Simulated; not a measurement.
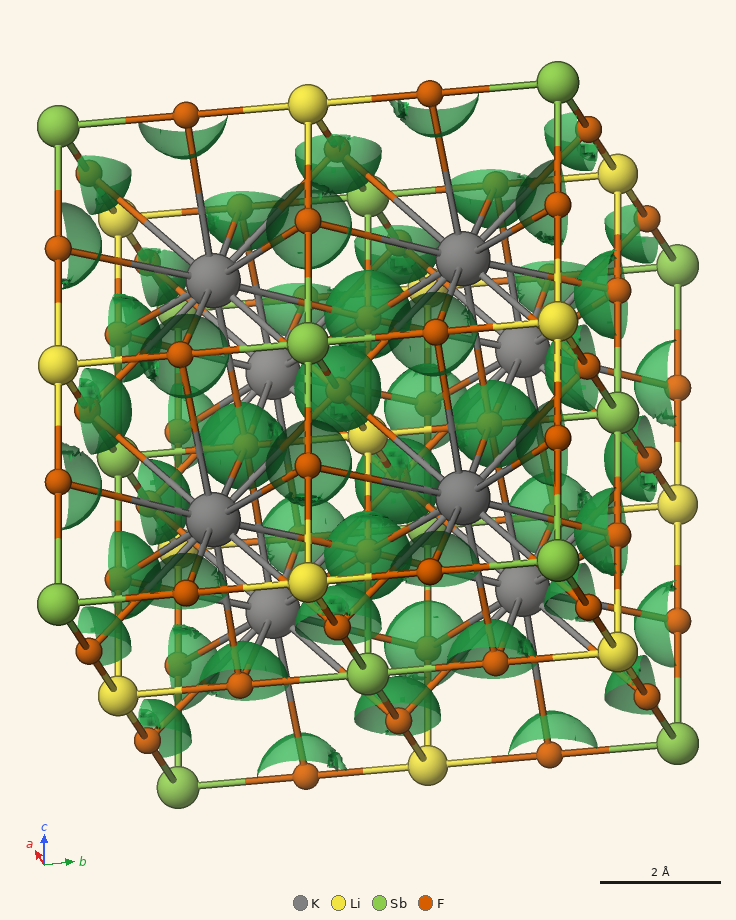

Figure. K2LiSbF6. Density of the crystal less the sum of free-atom densities: green surfaces at +0.08, none at −0.08 e/Å³, in the conventional cell seen at an oblique angle (the regions close to the nuclei are left out). Cores are masked to 1.0 Å (K), 0.8 Å (Li), 0.9 Å (Sb) and 0.6 Å (F).

Space group Fm-3m; the calculation finds a residual pressure of about −2 GPa at this fixed cell. The cell comes from a database of computed structures, not from a measurement.

Method: DFT PBEsol, scalar-relativistic, plane waves, PAW.

Core electrons are frozen (PAW), so the fields are smoothed inside the atomic spheres.

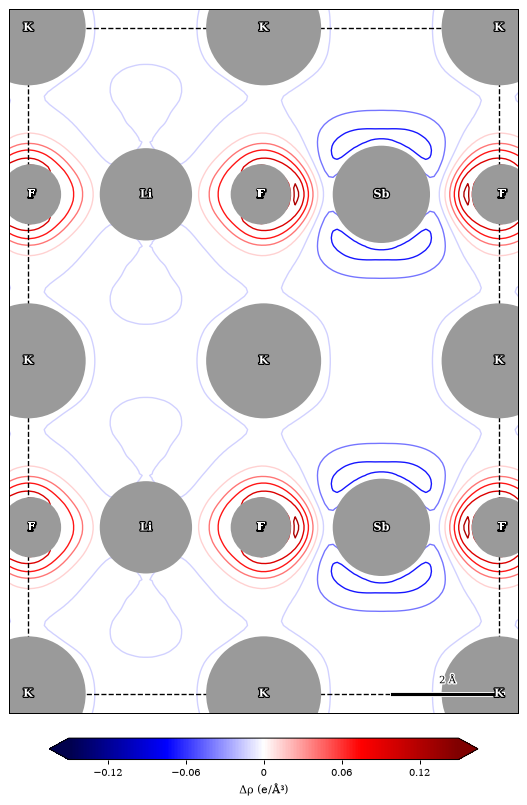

Second picture: a map on the (110) plane of the conventional cell, with grey discs over the atomic cores.

> Where does charge go when the atoms form this crystal?

F–Li (2.10 Å): Δρ is +0.03 e/Å³ at the midpoint (close to a masked core, so read it with care).
- F–Sb (2.20 Å): Δρ is about zero at the midpoint (close to a masked core, so read it with care).
- F–K (3.04 Å): Δρ is −0.010 e/Å³ at the midpoint, so little or no bond charge builds up halfway.
- Over the whole cell, outside the masked cores, the largest gain, 0.13 e/Å³, lies 0.7 Å from a fluorine nucleus, and the largest loss, 0.08 e/Å³, lies 1.2 Å from an antimony nucleus and 1.7 Å from a fluorine one.
- The rearranged charge, half the integral of |Δρ|, is about 0.19 e an atom.
- Bader charges: K +0.89, Li +0.92, Sb +2.12 and F −0.80 e.

> Does the calculation give a gap?

It is gapped, with a Kohn–Sham gap of 4.0 eV on the k-point mesh.

The run behind this (10 atoms in its input) took 46 s (wall time) on 2 threads of Arm Neoverse N1, with a peak memory of 0.54 GiB. Command: `dft run input.yaml --threads 2 --pin off --max-ram 4096MiB --backend cpu --events-out ev --progress --plain --runs-dir out`. The host was shared with other jobs. The program was a development build.
